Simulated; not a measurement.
YMn2: single-point calculation

YMn2 (6 atoms in the cell), computed with DFT PBE, scalar-relativistic, plane waves, PAW, spin-polarised.

The structure derives from an entry of the Crystallography Open Database. Figures and captions count atoms from 1; the log counts them from 0 in places.

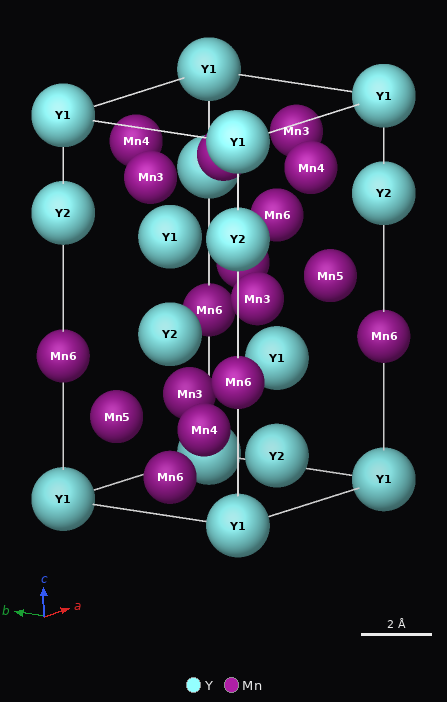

Figure 1. The structure as given in the input (spheres-only view of the cell 3 times as large as that of the calculation, set on its symmetry axes, seen at an oblique angle; atoms are numbered from 1 in the order of the input). An atom can appear more than once, as a periodic image.

Summary:

| quantity | value |
| --- | --- |
| outcome | converged |
| space group (tolerance 0.01 Å) | R-3m (166) |
| electrons treated | 82 |
| free energy | −23292.1004 eV |
| Fermi energy | 14.666 eV |
| gap on the k-point mesh | none (metallic) |
| net moment of the cell | 0.45 μB |
| integrated absolute moment | 10.41 μB |
| pressure | 1.32 GPa |
| largest force (length of the vector) | 0.034 eV/Å |
| hardware | 4 threads of Arm Neoverse N1, 98 GiB of memory available, shared host |
| wall time | 3.4 min (CPU time 13 min) |
| peak memory | 2.1 GiB |

Input file:
```yaml
crystal:
  lattice:
    - [0.0, 3.8187424168, 3.8187424169]
    - [3.5875162206, 0.2312261961, 3.5875162206]
    - [3.8187424169, 3.8187424168, 0.0]
  atoms:
    - { symbol: "Y", position: [-0.0021130073, 0.0063390218, -0.0021130073] }
    - { symbol: "Y", position: [0.2521130073, 0.2436609782, 0.2521130073] }
    - { symbol: Mn, position: [0.625, 0.625, 0.625], spin: 3.5 }
    - { symbol: Mn, position: [0.125, 0.625, 0.625], spin: 3.5 }
    - { symbol: Mn, position: [0.625, 0.625, 0.125], spin: -3.5 }
    - { symbol: Mn, position: [0.625, 0.125, 0.625], spin: -3.5 }
basis:
  ecutwfc: 420
  ecutrho_ratio: 4
kpoints:
  mp_grid: { grid: [10, 10, 10] }
hamiltonian:
  xc: pbe
scf:
  occupations: { method: gaussian, width: 0.05 }
  lower_state_search: "off"
output:
  forces: true
  stress: true
  eigenvalues: true
  populations: true
magnetization:
  spin_polarized: true
```

Launch command:
```bash
dft run input.yaml --threads 4 --pin off --max-ram 10240MiB --backend cpu --events-out ev --progress --plain --runs-dir out
```

What the program printed:
```
Engine: dft, aarch64-unknown-linux-gnu
Pseudopotentials: kind: paw
Pseudopotential: Y, paw, valence charge 11, recommended cutoff 420 eV (normal), Y.paw
Pseudopotential: Mn, paw, valence charge 15, recommended cutoff 420 eV (normal), Mn.paw
Functional definition: PBE
  parameter kappa = 0.804
  parameter beta = 0.06672455060314922
  exchange = pbe_x(kappa = kappa, mu = beta*pi^2/3)
  correlation = pbe_c(beta = beta)
Crystal: 6 atoms, lattice volume = 101.260 Å³
Basis set: ecut = 420 eV, 1981 PW (Γ), exchange–correlation on 80×72×80 points (8 copies of the dense FFT grid, shifted against one another)
Bands: 58, of which v1, the nominal top of the filled ones, is band 41 counted from 1 (40 counted from 0)
Symmetry: 4 space group operations
Space group: C2/m (ITA 12), of the structure as read, at distance tolerance 4.7e-5 Å
Magnetic group: BNS 12.58 (UNI 65), of the structure as read, at distance tolerance 4.7e-5 Å
k-points: 282 of 1000
Non-local potential: Y, projectors of the file, l = 0: 3, l = 1: 2, l = 2: 2, l = 3: 1
Non-local potential: Mn, projectors of the file, l = 0: 3, l = 1: 2, l = 2: 3, l = 3: 1
PAW form: soft (Blöchl's): semilocal exchange-correlation on the pseudo side does not see the compensation charge
PAW one-centre angular grid: Y, 590 points (default); XC on 64 Gauss nodes
PAW one-centre angular grid: Mn, 590 points (default); XC on 64 Gauss nodes
Initial density: superposition of atomic densities (chi_scale 0.1, normalization cell)
Starting moments: Σ|m| = 14 μB on 4 of 6 sites
Starting magnetic order: compensated ferrimagnet; no operation exchanges its spin sublattices
Initial wavefunctions: pseudopotential atomic-orbital guess
Functional: x = pbe(κ = 0.804, μ = 0.2195149727645171), c = pbe(β = 0.06672455060314922)
SCF iter   1: F=—  HF=-23292.349150 eV  |F-HF|=—  |Δ(HF+E_count)|=         —  Δρ=4.69e-2 (↑4.69e-2 ↓3.72e-2)  dr2=2.71e0  dr2_m=1.38e0  M=0.391 μB ∫|m|=11.882 μB  β_m=0.30  ethr=3.10e-3  ⟨swp⟩=4.2  Hψ=98599  notcnv=0  defer=952
preconditioner: auto → Kerker (q_TF=auto, 2.634 Å⁻¹)  [metal: Δε(μ)=0.000 eV  Ē_g=9.916 eV  σ=0.050 eV  W_gap=0.00  n_scr=26 (ndim 8)  ℏωp=25.0 eV  f_vac=0.000  D(μ)=7.95/eV (n_scr^D=94)]
spin=Collinear: Kerker preconditioning applied to the charge; magnetization (m = ρ↑ − ρ↓) channel mixes plain (no charge-response kernel on spin).
SCF iter   2: F=—  HF=-23292.246709 eV  |F-HF|=—  |Δ(HF+E_count)|=   1.02e-1  Δρ=4.03e-2 (↑2.78e-2 ↓4.03e-2)  dr2=1.77e0  dr2_m=8.98e-1  M=0.103 μB ∫|m|=11.669 μB  β_m=0.30  ethr=3.10e-3  ⟨swp⟩=2.0  Hψ=41414  notcnv=0  defer=5599
SCF iter   3: F=—  HF=-23292.197280 eV  |F-HF|=—  |Δ(HF+E_count)|=   4.94e-2  Δρ=3.61e-2 (↑3.61e-2 ↓1.94e-2)  dr2=1.60e0  dr2_m=5.86e-1  M=0.533 μB ∫|m|=11.524 μB  β_m=0.30  ethr=2.15e-3  ⟨swp⟩=2.0  Hψ=32082  notcnv=0  defer=5685
Mixer restart at iter 3: flushing history
spin-set hold released at iteration 3 (the charge has settled, or the pull on large starting moments outlasts its swing): the magnetisation degrees of freedom join the quasi-Newton model from the next iteration; the mixer history was flushed
SCF iter   4: F=—  HF=-23292.183417 eV  |F-HF|=—  |Δ(HF+E_count)|=   1.39e-2  Δρ=3.62e-2 (↑1.24e-2 ↓3.62e-2)  dr2=1.66e0  dr2_m=4.12e-1  M=-0.019 μB ∫|m|=11.341 μB  β_m=0.39  ethr=1.95e-3  ⟨swp⟩=2.2  Hψ=39198  notcnv=0  defer=5632
SCF iter   5: F=—  HF=-23292.277719 eV  |F-HF|=—  |Δ(HF+E_count)|=   9.43e-2  Δρ=4.28e-2 (↑4.28e-2 ↓1.46e-2)  dr2=4.01e0  dr2_m=2.74e-1  M=0.854 μB ∫|m|=11.233 μB  β_m=0.09  ethr=1.95e-3  ⟨swp⟩=2.6  Hψ=41956  notcnv=0  defer=5565
SCF iter   6: F=—  HF=-23292.098151 eV  |F-HF|=—  |Δ(HF+E_count)|=   1.80e-1  Δρ=1.36e-2 (↑1.33e-2 ↓1.36e-2)  dr2=2.09e-1  dr2_m=1.47e-1  M=0.346 μB ∫|m|=11.125 μB  β_m=0.24  ethr=1.95e-3  ⟨swp⟩=2.2  Hψ=39468  notcnv=0  defer=5397
SCF iter   7: F=—  HF=-23292.093625 eV  |F-HF|=—  |Δ(HF+E_count)|=   4.53e-3  Δρ=4.65e-3 (↑2.80e-3 ↓4.65e-3)  dr2=1.51e-2  dr2_m=9.62e-3  M=0.387 μB ∫|m|=10.746 μB  β_m=0.34  ethr=2.54e-4  ⟨swp⟩=2.3  Hψ=46191  notcnv=0  defer=5451
SCF iter   8: F=—  HF=-23292.098035 eV  |F-HF|=—  |Δ(HF+E_count)|=   4.41e-3  Δρ=4.35e-3 (↑4.35e-3 ↓2.07e-3)  dr2=2.95e-2  dr2_m=4.55e-3  M=0.413 μB ∫|m|=10.662 μB  β_m=0.34  ethr=1.85e-5  ⟨swp⟩=2.0  Hψ=41219  notcnv=0  defer=5452
SCF iter   9: F=—  HF=-23292.099472 eV  |F-HF|=—  |Δ(HF+E_count)|=   1.44e-3  Δρ=1.41e-3 (↑1.41e-3 ↓1.30e-3)  dr2=4.31e-3  dr2_m=9.95e-4  M=0.445 μB ∫|m|=10.550 μB  β_m=0.46  ethr=1.85e-5  ⟨swp⟩=2.0  Hψ=40007  notcnv=0  defer=5481
SCF iter  10: F=—  HF=-23292.100008 eV  |F-HF|=—  |Δ(HF+E_count)|=   5.36e-4  Δρ=1.00e-3 (↑1.00e-3 ↓7.03e-4)  dr2=1.02e-3  dr2_m=4.39e-4  M=0.444 μB ∫|m|=10.484 μB  β_m=0.73  ethr=5.26e-6  ⟨swp⟩=2.0  Hψ=38547  notcnv=0  defer=5481
SCF iter  11: F=—  HF=-23292.100392 eV  |F-HF|=—  |Δ(HF+E_count)|=   3.84e-4  Δρ=9.84e-4 (↑9.84e-4 ↓8.87e-4)  dr2=2.56e-3  dr2_m=3.39e-4  M=0.443 μB ∫|m|=10.457 μB  β_m=0.66  ethr=1.25e-6  ⟨swp⟩=2.0  Hψ=42291  notcnv=0  defer=5481
SCF iter  12: F=—  HF=-23292.100327 eV  |F-HF|=—  |Δ(HF+E_count)|=   6.50e-5  Δρ=3.27e-4 (↑3.27e-4 ↓1.71e-4)  dr2=1.02e-4  dr2_m=4.36e-5  M=0.452 μB ∫|m|=10.410 μB  β_m=0.83  ethr=1.25e-6  ⟨swp⟩=2.0  Hψ=38240  notcnv=0  defer=5480
SCF iter  13: F=—  HF=-23292.100354 eV  |F-HF|=—  |Δ(HF+E_count)|=   2.71e-5  Δρ=2.40e-4 (↑2.40e-4 ↓1.13e-4)  dr2=1.30e-4  dr2_m=1.04e-5  M=0.450 μB ∫|m|=10.403 μB  β_m=0.91  ethr=1.24e-7  ⟨swp⟩=2.1  Hψ=41382  notcnv=0  defer=5480
SCF iter  14: F=—  HF=-23292.100357 eV  |F-HF|=—  |Δ(HF+E_count)|=   2.84e-6  Δρ=7.05e-5 (↑7.05e-5 ↓5.68e-5)  dr2=1.22e-5  dr2_m=1.61e-6  M=0.452 μB ∫|m|=10.404 μB  β_m=0.96  ethr=1.24e-7  ⟨swp⟩=1.8  Hψ=30779  notcnv=0  defer=5480
SCF iter  15: F=—  HF=-23292.100354 eV  |F-HF|=—  |Δ(HF+E_count)|=   2.87e-6  Δρ=4.27e-5 (↑4.27e-5 ↓3.03e-5)  dr2=5.00e-6  dr2_m=3.77e-7  M=0.451 μB ∫|m|=10.406 μB  β_m=0.98  ethr=1.49e-8  ⟨swp⟩=1.3  Hψ=32888  notcnv=0  defer=5480
SCF iter  16: F=—  HF=-23292.100354 eV  |F-HF|=—  |Δ(HF+E_count)|=   7.92e-8  Δρ=2.55e-5 (↑2.55e-5 ↓1.52e-5)  dr2=1.86e-6  dr2_m=7.08e-8  M=0.451 μB ∫|m|=10.406 μB  β_m=0.96  ethr=6.10e-9  ⟨swp⟩=2.0  Hψ=30539  notcnv=0  defer=5480
SCF iter  17: F=—  HF=-23292.100354 eV  |F-HF|=—  |Δ(HF+E_count)|=   8.91e-8  Δρ=2.88e-5 (↑2.88e-5 ↓2.51e-5)  dr2=3.43e-6  dr2_m=3.32e-8  M=0.451 μB ∫|m|=10.407 μB  β_m=0.73  ethr=2.26e-9  ⟨swp⟩=2.0  Hψ=34725  notcnv=0  defer=5478
SCF iter  18: F=—  HF=-23292.100354 eV  |F-HF|=—  |Δ(HF+E_count)|=   1.24e-7  Δρ=9.38e-6 (↑9.38e-6 ↓9.29e-6)  dr2=3.88e-7  dr2_m=6.93e-9  M=0.451 μB ∫|m|=10.407 μB  β_m=0.86  ethr=2.26e-9  ⟨swp⟩=1.6  Hψ=27902  notcnv=0  defer=5478
iter 19 met the thresholds in force, and the SCF goes on: an eigenvalue changes by 0.97 meV, over its tolerance of 0.50 meV (output.eigenvalues, Limitations)
SCF iter  19: F=-23292.100354 eV  HF=-23292.100354 eV  |F-HF|=2.88e-8  |Δ(HF+E_count)|=   1.74e-8  Δρ=2.89e-6 (↑2.89e-6 ↓2.24e-6)  dr2=3.03e-8  dr2_m=4.75e-10  M=0.451 μB ∫|m|=10.407 μB  β_m=0.81  ethr=1.22e-10  ⟨swp⟩=9.2  Hψ=133635  notcnv=0
SCF iter  20: F=-23292.100354 eV  HF=-23292.100354 eV  |F-HF|=7.68e-10  |Δ(HF+E_count)|=   1.00e-9  Δρ=7.05e-7 (↑5.45e-7 ↓7.05e-7)  dr2=9.47e-10  dr2_m=1.99e-10  M=0.451 μB ∫|m|=10.407 μB  ethr=3.70e-11  ⟨swp⟩=2.0  Hψ=77204  notcnv=0
SCF 1 converged in 20 iterations: F = -23292.100354 eV  dr2 = 9.47e-10
  greatest PAW one-centre occupation: 1.000 electrons in one spin orbital (limit 2), on the Mn atom at site 4 (counted from 0), in its partial waves of l = 1
```

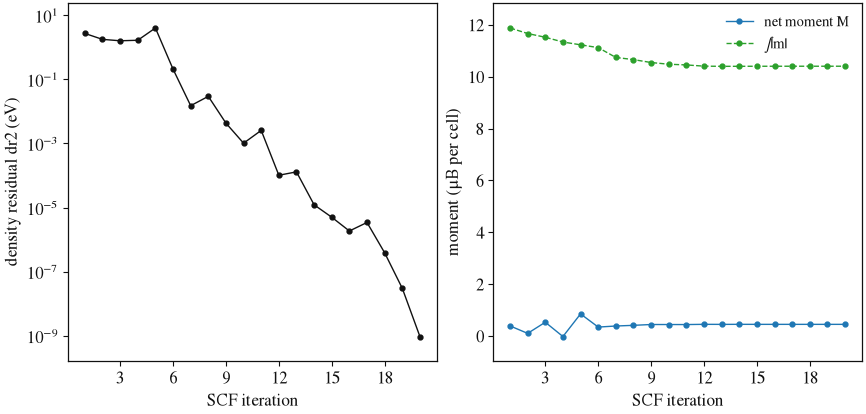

Figure 2. Convergence of the self-consistent field: density residual dr2 and magnetic moment against the SCF iteration. The residual falls unevenly and jumps up by a factor of two or more 2 times on the way down. The net moment goes from 0.4 to 0.5 μB per cell.

```
SCF converged after 20 iterations
an eigenvalue changed by more than its tolerance at an iteration that met the thresholds in force, so the SCF went on 1 time: the last check found none over its tolerance
Magnetization: 0.4512 μB (41.2256 up, 40.7744 down)
Absolute magnetization: 10.4080 μB (∫|ρ↑−ρ↓|, with the PAW one-centre terms)
Spin contamination: 4.0730 ħ² per cell (⟨S²⟩ above its minimum at these occupations)
Per-site moments (μB) at R_I (Å): [(-0.019589969262296232, 1.2084167806931738), (-0.019589969262296607, 1.2084167806931738), (2.4430464701686225, 1.0474984670206404), (2.443046470168619, 1.0474984670206404), (-2.3942404608887187, 1.047498467028864), (-2.0237063525563745, 1.0474984670206404)]
Free energy (F): -23292.100354 eV
Harris-Foulkes:  -23292.100354 eV  (|F-HF|=7.68e-10)
Internal energy: -23292.091645 eV  (E = F + TS)
E sigma→0 (E₀):  -23292.095999 eV
Entropy (-TS):   -0.008708 eV (-1.451 meV/atom)
Fermi energy:    14.666118 eV
--- Per-component energies (eV) ---
  E_band       = -1069.700070
  E_kinetic    = 1834.721151
  E_local      = -9500.544106  (includes V_loc(G=0)·N_el)
  E_nonlocal   = 1066.596412
  E_hartree    = 3906.497921
  E_xc         = -804.973414
  E_vxc        = -984.999108  (∫ρ·V_xc dr)
  E_paw        = -10849.173875  (= ΣΔE_a)
  E_vpaw       = -1298.469687  (= ΣTr[D̂ρ^β])
  E_aug_tail   = -0.000031  (compensation charges beyond the density's cutoff)
  E_ewald      = -8945.215704
  E_smearing   = -0.008708  (= −TS)
  E_closure    = 0.000000  (closes the sum)
  Σ components = -23292.100354   (vs F -23292.100354, Δ=0.00e0)
--- Forces (eV/Å), atoms counted from 1 ---
  atom   1  Y      0.02850240    -0.01263252     0.01263252
  atom   2  Y     -0.02850240     0.01263252    -0.01263252
  atom   3  Mn     0.00000000    -0.00000000     0.00000000
  atom   4  Mn     0.00000000     0.00000000    -0.00000000
  atom   5  Mn     0.00000000     0.00000000    -0.00000000
  atom   6  Mn     0.00000000     0.00000000     0.00000000
  max |Σ_I F_I| component: 1.51e-28 eV/Å
--- Stress (GPa, compression-positive) ---
       -1.444198      -2.119685       2.119685
       -2.119687       2.696081      -2.629827
        2.119687      -2.629827       2.696081
  P = ⅓ Tr σ = 1.3160 GPa (13.160 kbar)
--- Band table (eV; the first three rows and the last of 564) ---
  k-point 0 ↑: bands = ["-65.6608", "-65.6433", "-63.1230", "-62.9166", "-34.4853", "-34.4478", "-34.4037", "-34.3899", "-34.3839", "-34.2377", "-32.0070", "-31.8987", "-31.8865", "-31.7392", "-31.7004", "-31.5642", "-27.0766", "-26.8986", "-7.4570", "-7.2927", "-7.2547", "-6.9299", "-6.9059", "-6.8718", "8.0855", "11.1188", "11.4145", "11.5042", "11.8052", "12.2308", "12.3951", "12.4757", "12.5365", "13.3469", "13.5307", "13.5804", "14.0061", "14.0391", "14.6733", "14.7292", "14.7781", "14.8692", "15.1425", "15.3894", "15.4029", "15.5220", "15.9589", "16.0824", "16.1785", "16.6957", "16.8782", "17.2724", "17.3823", "17.7437", "20.3911", "20.5003", "22.0005", "22.5713"]
  k-point 1 ↑: bands = ["-65.6608", "-65.6433", "-63.1228", "-62.9168", "-34.4851", "-34.4477", "-34.4036", "-34.3899", "-34.3838", "-34.2377", "-32.0039", "-31.8986", "-31.8827", "-31.7402", "-31.7007", "-31.5707", "-27.0738", "-26.9014", "-7.4601", "-7.2968", "-7.2554", "-6.9254", "-6.9054", "-6.8703", "8.1865", "11.1418", "11.4281", "11.5213", "11.7914", "12.1702", "12.3771", "12.4741", "12.5290", "13.3187", "13.5214", "13.5718", "14.0726", "14.0955", "14.5383", "14.6424", "14.8467", "14.9334", "14.9545", "15.4051", "15.4134", "15.5246", "15.9656", "16.0588", "16.0731", "16.7057", "16.9624", "17.2689", "17.3391", "17.9292", "20.3309", "20.4452", "22.1132", "22.5106"]
  k-point 2 ↑: bands = ["-65.6608", "-65.6433", "-63.1223", "-62.9173", "-34.4845", "-34.4476", "-34.4035", "-34.3898", "-34.3837", "-34.2377", "-31.9963", "-31.8983", "-31.8709", "-31.7434", "-31.7015", "-31.5890", "-27.0658", "-26.9091", "-7.4679", "-7.3068", "-7.2589", "-6.9140", "-6.9046", "-6.8641", "8.4780", "11.1698", "11.4693", "11.5860", "11.7563", "12.0126", "12.3408", "12.4687", "12.5277", "13.2299", "13.4979", "13.5841", "13.8898", "14.1300", "14.5333", "14.5743", "14.6002", "14.9117", "15.1256", "15.4260", "15.4700", "15.5063", "15.7443", "16.0718", "16.1211", "16.7132", "17.0717", "17.2055", "17.2399", "18.2931", "20.1970", "20.3028", "21.3295", "22.3989"]
  k-point 281 ↓: bands = ["-65.5137", "-65.3200", "-63.0009", "-63.0007", "-34.3690", "-34.3343", "-34.2108", "-34.1222", "-34.0859", "-33.8212", "-31.8576", "-31.8512", "-31.7657", "-31.7649", "-31.7336", "-31.7328", "-27.0330", "-26.9633", "-7.5654", "-7.3752", "-7.2090", "-7.0211", "-6.8361", "-6.8168", "10.1547", "11.0930", "11.6702", "11.7948", "11.9092", "12.1958", "12.4287", "12.5521", "12.6244", "12.7020", "13.2213", "13.3705", "13.7597", "13.8041", "14.2382", "14.3568", "14.5540", "14.6979", "14.9911", "15.1810", "15.4834", "15.6711", "15.9195", "16.2310", "16.9072", "16.9341", "16.9841", "17.3175", "18.0765", "18.3835", "19.0969", "19.4224", "20.2487", "20.4906"]
--- Löwdin populations: 6 sites ---
  site symbol       q [e]    m [muB]
     0      Y     11.2306    -0.0361
     1      Y     11.2306    -0.0361
     2     Mn     14.6655     2.6467
     3     Mn     14.6655     2.6467
     4     Mn     14.6811    -2.5940
     5     Mn     14.7494    -2.1913
  spilling = 0.009478 (of n_electrons = 82.000000)
```

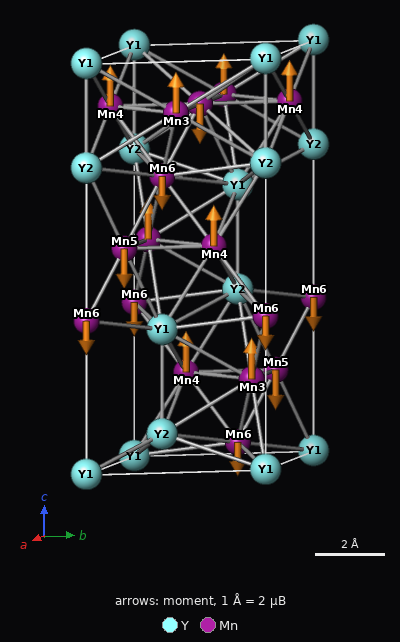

Figure 3. Magnetic moments of the sites as orange arrows (ball-and-stick view of the cell 3 times as large as that of the calculation, set on its symmetry axes, seen slightly off an axis; atoms are numbered from 1 in the order of the input); small moments hardly show. The run is collinear, so the axis drawn is arbitrary. Site moments: Mn3, Mn4 (2.44 μB); Mn5 (−2.39 μB); Mn6 (−2.02 μB). They are counted near the atoms and needn't add up to the moment of the cell.
